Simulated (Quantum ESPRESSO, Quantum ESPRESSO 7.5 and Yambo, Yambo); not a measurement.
**ZrS2 (P-3m1): one start, several treatments of the self-energy**

How much does the gap of ZrS2 (P-3m1) depend on the approximation to the self-energy?

Program: Quantum ESPRESSO 7.5 and Yambo 5.3.0. Level of theory: PBE and many-body steps on it, plane waves. Results are calculated unless marked as measured.

**The experiments to reproduce.**

- Gap 1.68 eV: fundamental indirect gap, quoted from earlier experiment; bulk crystal (quoted in “Stress-Tuned Optical Transitions in Layered 1T-MX2 (M= Hf, Zr, Sn; X= S, Se) Crystals”, 2022, arxiv:2210.12074).

### Step 1. The structure

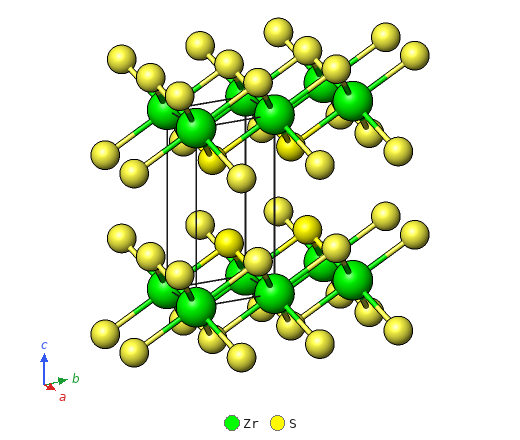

The cell as given, slightly off an axis (zirconium green, sulfur yellow). 1×2×1 cells are drawn. Some periodic images of atoms are drawn too.

The cell and positions are those that the Materials Project relaxed with its own functionals (PBE, PBE+U or r2SCAN), kept fixed.

### Step 2. Empty states on the mesh, 6×6×4 mesh, 309 bands

This step: Quantum ESPRESSO 7.5; DFT, PBE, plane waves, norm-conserving pseudopotentials.

The sums over transitions need many empty states on a uniform mesh; this step solves for them.

The input, pw.in:

```
&control
  calculation = 'nscf'
  prefix = 'x'
  outdir = 'o'
  pseudo_dir = 'pseudo'
/
&system
  ibrav = 0
  nat = 3
  ntyp = 2
  ecutwfc = 58.0
  nbnd = 309
  force_symmorphic = .true.
/
&electrons
  conv_thr = 1e-9
  electron_maxstep = 80
  diago_full_acc = .true.
  diago_thr_init = 5e-6
/
ATOMIC_SPECIES
  Zr 91.224 Zr.upf
  S 32.06 S.upf
CELL_PARAMETERS angstrom
  3.6913825498 0.0000000000 0.0000000000
  -1.8456912749 3.1968310632 0.0000000000
  0.0000000000 0.0000000000 6.0410770100
ATOMIC_POSITIONS crystal
  Zr 0.0000000000 0.0000000000 0.0000000000
  S 0.6666666667 0.3333333333 0.7620900300
  S 0.3333333333 0.6666666667 0.2379099700
K_POINTS automatic
  6 6 4 0 0 0
```

Run with:

```sh
$ OMP_NUM_THREADS=1 mpirun -n 4 pw.x -nk 4 -in pw.in > pw.out
```

Log:

```text
Program PWSCF v.7.5 starts

     This program is part of the open-source Quantum ESPRESSO suite
     for quantum simulation of materials; please cite
         "P. Giannozzi et al., J. Phys.:Condens. Matter 21 395502 (2009);
         "P. Giannozzi et al., J. Phys.:Condens. Matter 29 465901 (2017);
         "P. Giannozzi et al., J. Chem. Phys. 152 154105 (2020);
     in publications or presentations arising from this work. More details at

     Atomic positions and unit cell read from directory:
     o/x.save/

     Message from routine setup:
[...]
52.2101  52.2101  52.7118  52.8142  52.8142  53.5921  53.8498  55.7779
     [... 27 further rows ...]
   140.4545 140.4545 141.1473 141.9946 141.9946 143.9689 143.9689 143.9785
   143.9785 144.5576 144.6833 144.8702 144.8702

          k = 0.0000 0.1925 0.0000 (  3585 PWs)   bands (ev):

     [... further k-points ...]

     highest occupied, lowest unoccupied level (ev):     6.4410    7.5104

     XML data file, pseudopotentials, collected wavefunctions

=------------------------------------------------------------------------------=
   JOB DONE.
=------------------------------------------------------------------------------=
```

It took 96 s on 4 MPI ranks of Arm Neoverse V1, shared host; peak memory 0.61 GiB.

Numbers from this step:

* gap: 1.069 eV
* k of the valence top: 0, 0, 0
* k of the conduction bottom: 0, -0.5, -0.5
* least direct gap: 1.628 eV
* k points computed: 24
* lowest point of the top converged band, above the valence top: 138.1203 eV

On this mesh the gap is 1.069 eV.

The density comes from a self-consistent run that is not shown.

### Step 3. Conversion and set-up

This step: Yambo 5.3.0; conversion and set-up on PBE, plane waves, norm-conserving pseudopotentials.

The states are converted to the many-body program's format and the q mesh is built.

Run with:

```sh
$ (cd o/x.save; p2y > p2y.log; mv SAVE ../..); yambo > setup.log
```

Log:

```text
 Yambo, version 5.3.0

 [02] CORE Variables Setup
 =========================

  [02.01] Unit cells
  ==================

  Cell kind             :  HCP
  Atoms in the cell     :  Zr  S
  number of Zr atoms    :  1
  number of S  atoms    :  2

  List of atomic masses
  Mass of Zr    :  91.22400
  Mass of S     :  32.06000

  List of atomic coordinates    : [cc]
  Zr1       :  0.000000  0.000000  0.000000  order 1
  S1       :  3.487851  2.013712  8.700005  order 2
  S2       : -0.34879E-09   4.0274       2.7160      order 3

[...]
Q [ 1]         [rlu]:  0.000000  0.000000  0.000000
 Q [ 2]         [rlu]:  0.000000  0.000000  0.250000
 Q [ 3]         [rlu]:  0.000000  0.000000 -0.500000
[...]
Q [ 8]         [rlu]: -0.18989E-17  0.33333      0.25000
 Q [ 9]         [rlu]: -0.18989E-17  0.33333     -0.50000
 Q [10]         [rlu]:  0.28483E-17 -0.50000       0.0000
     [... 12 further rows ...]
 Q [23]         [rlu]: -0.18989E-17  0.33333     -0.25000
 Q [24]         [rlu]: -0.166667  0.500000 -0.250000

  [03.01] X indexes
  =================

   [03.01.01] Sigma indexes
   ========================

 [06] Game Over & Game summary
```

### Step 4. G0W0, Godby-Needs plasmon pole

G0W0 replaces the xc potential by the self-energy, built once from these orbitals. Only a window of levels is corrected, while the sums run over the empty bands that the input names.

This step: G0W0 on PBE, plane waves, norm-conserving pseudopotentials.

The input, gw2.in:

```
HF_and_locXC
gw0
dyson
ppa
em1d
rim_cut
RandQpts= 1000000
RandGvec= 1 RL
EXXRLvcs= 58 Ry
VXCRLvcs= 232 Ry
Chimod= "HARTREE"
% BndsRnXp
 1 | 133 |
%
NGsBlkXp= 10 Ry
% LongDrXp
 1 | 1 | 1 |
%
% GbndRnge
 1 | 133 |
%
DysSolver= "n"
ExtendOut
PPAPntXp= 27.21138 eV
% QPkrange
 1 | 1 | 11 | 14 |
 12 | 12 | 11 | 14 |
%
```

Run with:

```sh
$ OMP_NUM_THREADS=1 mpirun -n 4 yambo -F gw2.in -J gw2 -C gw2 > gw2.log
```

Log:

```text
 Yambo, version 5.3.0

 [02] CORE Variables Setup
 =========================

  [... cell, symmetries and grids as in the set-up ...]

  [02.05] Energies & Occupations
  ==============================

  [X] === General ===
  [X] Electronic Temperature                        :  0.000000  0.000000 [eV K]
  [X] Bosonic    Temperature                        :  0.000000  0.000000 [eV K]
  [X] Finite Temperature mode                       : no
  [X] El. density                                   :  0.33666E+24 [cm-3]
  [X] Fermi Level                                   :  6.440968 [eV]

  [X] === Gaps and Widths ===
  [X] Conduction Band Min                           :  1.069428 [eV]
  [X] Valence Band Max                              :  0.000000 [eV]
  [X] Filled Bands                                  :  12
  [X] Empty Bands                                   :   13  309
  [X] Direct Gap                                    :  1.627830 [eV]
  [X] Direct Gap localized at k                     :  1
  [X] Indirect Gap                                  :  1.069428 [eV]
  [X] Indirect Gap between kpts                     :   1  12
  [X] Last valence band width                       :  1.702108 [eV]
  [X] 1st conduction band width                     :  1.263477 [eV]

 [03] Transferred momenta grid and indexing
 ==========================================

 IBZ Q-points                                      :  24
 BZ  Q-points                                      :  144

 K/Q-points units:
 rlu = crystal or reduced units; cc = cartesian coordinates; iku = interal k-units

 Q [ 1]         [rlu]:  0.000000  0.000000  0.000000
 Q [ 2]         [rlu]:  0.000000  0.000000  0.250000
 Q [ 3]         [rlu]:  0.000000  0.000000 -0.500000
 Q [ 4]         [rlu]: -0.94945E-18  0.16667       0.0000
 Q [ 5]         [rlu]: -0.94945E-18  0.16667      0.25000
 Q [ 6]         [rlu]: -0.94945E-18  0.16667     -0.50000
 Q [ 7]         [rlu]: -0.18989E-17  0.33333       0.0000
 Q [ 8]         [rlu]: -0.18989E-17  0.33333      0.25000
 Q [ 9]         [rlu]: -0.18989E-17  0.33333     -0.50000
 Q [10]         [rlu]:  0.28483E-17 -0.50000       0.0000
     [... 12 further rows ...]
 Q [23]         [rlu]: -0.18989E-17  0.33333     -0.25000
 Q [24]         [rlu]: -0.166667  0.500000 -0.250000

 [04] Coloumb potential Random Integration (RIM)
 ===============================================

  [04.01] RIM initialization
  ==========================

  * Diagonal components only detected *

  8 x (sBL volume)        :  0.028645 [a.u.]
  sBZ random points       :  1000000
  Points outside the sBZ  :   7980387
  RL volume               :  0.515608 [a.u.]
  Integrated volume       :  0.516875 [a.u.]

  [04.02] RIM integrals
  =====================

  Gamma point sphere radius             :  0.055501 [a.u.]
  Points outside the sphere             :   800066
  [Int_sBZ(q=0) 1/q^2]*(Vol_sBZ)^(-1/3) =:  7.696735
                                 should be <:  7.795600

  Summary of Coulomb integrals for non-metallic bands |Q|[au] RIM/Bare

  Q [1] 0.100000E-4 0.987318 * Q [2] 0.137596 0.989928
  Q [4] 0.173344 1.086767 * Q [5] 0.221317 1.046913
  Q [22] 0.221317 1.047704 * Q [3] 0.275193 1.007135
  Q [13] 0.300241 1.031243 * Q [6] 0.325237 1.014072
  Q [14] 0.330269 1.023796 * Q [7] 0.346689 1.023817
  Q [23] 0.372996 1.019603 * Q [8] 0.372996 1.019297
[...]
Q [18] 0.534854 1.009849 * Q [11] 0.537929 1.011170
  Q [12] 0.588359 1.009100 * Q [19] 0.600483 1.009522
  Q [20] 0.616046 1.008866 * Q [21] 0.660538 1.007649

 [WARNING] [Xp] User bands 1-133 break level degeneracy

 [05] Dipoles
 ============

  [05.01] Setup: observables and procedures
  =========================================

  [WARNING] [x,Vnl] slows the Dipoles computation. To neglect it rename the ns.kb_pp file

 [06] Dynamic Dielectric Matrix (PPA)
 ====================================

 [WR./gw2//ndb.pp]---------------------------------------------------------------
  Brillouin Zone Q/K grids (IBZ/BZ)                :   24  144   24  144
  RL vectors                                       :   4559 [WF]
  Coulomb cutoff potential                         : none
  Electronic Temperature                           :  0.000000 [K]
  Bosonic    Temperature                           :  0.000000 [K]
  PPA    diel. fun.  energies                      : Perdew, Burke & Ernzerhof(X)+Perdew, Burke & Ernzerhof(C)
  wavefunctions                                    : Perdew, Burke & Ernzerhof(X)+Perdew, Burke & Ernzerhof(C)
  Global Gauge                                     : length
  X matrix size                                    :  263
  X band range                                     :    1  133
  X e/h energy range                               : -1.000000 -1.000000 [eV]
  X Time ordering                                  : R
  X Hxc Kernel                                     : HARTREE
  X Drude frequency                                :  0.000000  0.000000
  X poles                                          :  100.0000 [o/o]
  RL vectors in the sum                            :   4559
  [r,Vnl] included                                 : yes
  Field direction                                  :  0.577350E-5  0.577350E-5  0.577350E-5
  BZ energy Double Grid                            : no
  BZ energy DbGd points                            : 0
  BZ Q point size factor                           : -1.000000
  X Optical Averaged directions                    : none

 [07] Local Exchange-Correlation + Non-Local Fock
 ================================================

 [VXC] Plane waves :  28651
 [EXS] Plane waves :   3657

 QP @ state[ 1 ] K range:  1  1
 QP @ state[ 1 ] b range:  11  14
 QP @ state[ 2 ] K range:  12  12
 QP @ state[ 2 ] b range:  11  14

 [xc] Functional : Perdew, Burke & Ernzerhof(X)+Perdew, Burke & Ernzerhof(C)
 [xc] LIBXC used to calculate xc functional
  PP Number of Atomic Species                      :  2
  NLCC RL compoments                               :  28651
  PP Number of Atomic Species                      :  2
  NLCC RL compoments                               :  28651

 [xc] E_xc :  -10.44509 [Ha]
      E_xc :  -20.89019 [Ry]

  Local XC kind (lXC) : Perdew, Burke & Ernzerhof(X)+Perdew, Burke & Ernzerhof(C)
  Non-Local XC kind (nlXC) : Hartree-Fock

  Corrections @ K [1] :  [eV]
 <11|nlXC|11> = -15.89455 -0.61223E-17 <11|lXC|11> = -13.58302 -0.47204E-16
 <12|nlXC|12> = -15.71203  0.36290E-17 <12|lXC|12> = -13.26534 -0.18882E-15
 <13|nlXC|13> = -8.614223 -0.19928E-17 <13|lXC|13> = -14.00738  0.37763E-15
 <14|nlXC|14> = -8.614488 -0.33550E-18 <14|lXC|14> = -14.00738  0.000000

  Corrections @ K [12] :  [eV]
 <11|nlXC|11> = -16.12297 -0.12794E-17 <11|lXC|11> = -13.27497  0.14161E-15
 <12|nlXC|12> = -15.89191 -0.60494E-17 <12|lXC|12> = -13.09701  0.37763E-15
 <13|nlXC|13> = -8.304710  0.24199E-17 <13|lXC|13> = -12.90075 -0.94408E-16
 <14|nlXC|14> = -8.705115  0.14086E-18 <14|lXC|14> = -15.29715  0.28323E-15

 [08] Dyson equation: Newton solver
 ==================================

  [08.01] G0W0 (W PPA)
  ====================

  [  GW  ] Bands range     :    1  133
  [GW/PPA] G damping       :  0.100000 [eV]

  QP @ state[ 1 ] K range:  1  1
  QP @ state[ 1 ] b range:  11  14
  QP @ state[ 2 ] K range:  12  12
  QP @ state[ 2 ] b range:  11  14

   Sc/G bands                                       :    1  133
   Sc/G damping                                     :  0.100000 ev
   Sc bands terminator                              : no
   Sx RL components                                 :   3657

   QP @ state[ 1 ] K range                          :  1  1
   QP @ state[ 1 ] b range                          :  11  14
   QP @ state[ 2 ] K range                          :  12  12
   QP @ state[ 2 ] b range                          :  11  14
   GF energies kind                                 : Perdew, Burke & Ernzerhof(X)+Perdew, Burke & Ernzerhof(C)
   GF WF`s kind                                     : Perdew, Burke & Ernzerhof(X)+Perdew, Burke & Ernzerhof(C)
   Xs energies kind                                 : Perdew, Burke & Ernzerhof(X)+Perdew, Burke & Ernzerhof(C)
   Xs WF`s kind                                     : Perdew, Burke & Ernzerhof(X)+Perdew, Burke & Ernzerhof(C)

 [11] Game Over & Game summary
```

Numbers from this step:

| Item | Value |
| --- | --- |
| G0W0 gap on the points computed | 2.129 eV |
| starting gap on the mesh | 1.069 eV |
| k of the valence top | 0, 0, 0 |
| k of the conduction bottom | 0, -0.5, -0.5 |
| least direct G0W0 gap on the computed points | 2.881 eV |
| Z at the valence top | 0.7726 |
| Z at the conduction bottom | 0.7889 |

The gap on the mesh goes from 1.07 eV to 2.13 eV, a correction of +1.06 eV.

[end of part 1 of 2]

[Paths, hosts, dates, memory and timing lines, banners, echoed tables and standing remarks are left out of the program output.]

[Logs are printed without paths, hosts, clocks, repeated set-up lines and the standing remarks that a program may print on its own settings, such as how far it seeks lower states.]

[Runs of the session that timed out or met a known fault of the program may be left out.]

[Hosts, paths, dates, database ids (printed as entryN), source tags and the programs' standing remarks are cut or masked in the printed files.]
